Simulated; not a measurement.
Single-point calculation of SnSi3H10

SnSi3H10, multiplicity 7, SMILES [SiH3][SnH]([SiH3])[SiH3], computed with UKS SPW92/def2-TZVP.

Some settings of this run were made unusual or wrong on purpose. The geometry comes from this level: PBE0-D4/def2-TZVP.

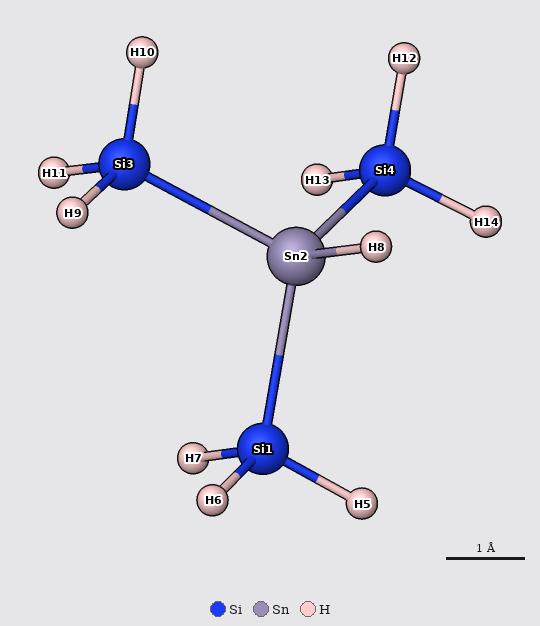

The input geometry (ball-and-stick view, seen at a tilt; atoms are numbered from 1 in the order of the input). Sticks mark near contacts. Bond lengths as drawn: H–Si 1.49 Å, H–Sn 1.71 Å and Si–Sn 2.56 Å.

**Input file**
```yaml
crystal:
  periodic: [false, false, false]
  atoms:
    - {symbol: Si, position_ang: [-1.154004, 1.493662, -1.523478]}
    - {symbol: Sn, position_ang: [-0.490397, 0.068173, 0.501142]}
    - {symbol: Si, position_ang: [1.762838, 0.861491, 1.431226]}
    - {symbol: Si, position_ang: [-0.343050, -2.400172, -0.174926]}
    - {symbol: H, position_ang: [-2.460685, 1.047122, -2.075667]}
    - {symbol: H, position_ang: [-1.259844, 2.927945, -1.144881]}
    - {symbol: H, position_ang: [-0.119524, 1.357682, -2.583435]}
    - {symbol: H, position_ang: [-1.684205, 0.240146, 1.717101]}
    - {symbol: H, position_ang: [1.688631, 2.289012, 1.841605]}
    - {symbol: H, position_ang: [2.162349, 0.045563, 2.608669]}
    - {symbol: H, position_ang: [2.807378, 0.723185, 0.381501]}
    - {symbol: H, position_ang: [0.052126, -3.240968, 0.986379]}
    - {symbol: H, position_ang: [0.677240, -2.559651, -1.245297]}
    - {symbol: H, position_ang: [-1.651755, -2.882392, -0.691141]}
basis:
  gaussian: {orbitals: def2-TZVP}
magnetization: {spin_polarized: true, initial_magnetization: 6}
hamiltonian: {xc: {name: SPW92}}
accuracy: high
scf: {lower_state_search: off}
```

Machine: 4 threads of Arm Neoverse V2, 23 GiB of memory available, shared host.

Launch command:
```bash
dft run in.yaml --threads 4 --pin off --events-out ev --progress --plain --max-ram 11315MiB
```

**Log**
```
Functional definition: SPW92
  name "SPW92"
  cite "Dirac, Proc. Camb. Phil. Soc. 26, 376 (1930) doi:10.1017/S0305004100016108"
  cite "Slater, Phys. Rev. 81, 385 (1951) doi:10.1103/PhysRev.81.385"
  cite "Perdew & Wang, Phys. Rev. B 45, 13244 (1992) doi:10.1103/PhysRevB.45.13244"
  exchange = slater_x
  correlation = pw_c
these checks for a lower state are left out or cut short: stability, starts, cluster_reference, orbital_swaps, neighbouring_geometries, increment
4338 factors; integrals over basis functions are off by at most 1.6e-8 eV
mean field evaluation 1: about -29500.7159 eV, gradient 2.4e1 eV
mean field evaluation 2: about -29472.9776 eV, gradient 6.1e1 eV
mean field evaluation 4: about -29504.6215 eV, gradient 1.1e1 eV
mean field evaluation 8: about -29505.5827 eV, gradient 1.9e0 eV
mean field evaluation 16: about -29505.5876 eV, gradient 2.1e-1 eV
mean field evaluation 32: about -29505.5879 eV, gradient 1.8e-4 eV
mean field -29505.58788483 eV, -1084.3103551617 hartree, gradient 5.7e-8 eV, S^2 12.004588; 0 other end points of the search recorded, 0 dependent functions left out
reference -29505.58789031 eV, -1084.3103553630 hartree; 40, 34 occupied and 181, 187 virtual orbitals, 4338 factors
Total energy: -29505.58789031 eV, -1084.3103553630 hartree
Checks for a lower state left out: stability, starts, cluster_reference, orbital_swaps, neighbouring_geometries, increment
```

**What the run reported**

```json
{"quantity": "outcome", "value": "converged"}
{"quantity": "total energy", "value": "−29505.5879 eV"}
{"quantity": "⟨S²⟩", "value": "12.005"}
{"quantity": "wall time", "value": "13 s (CPU time 47 s)"}
{"quantity": "peak memory", "value": "1.1 GiB"}
```

The input was spoiled on purpose: spin. The program still converged, but the numbers can't be taken as results for the intended system.
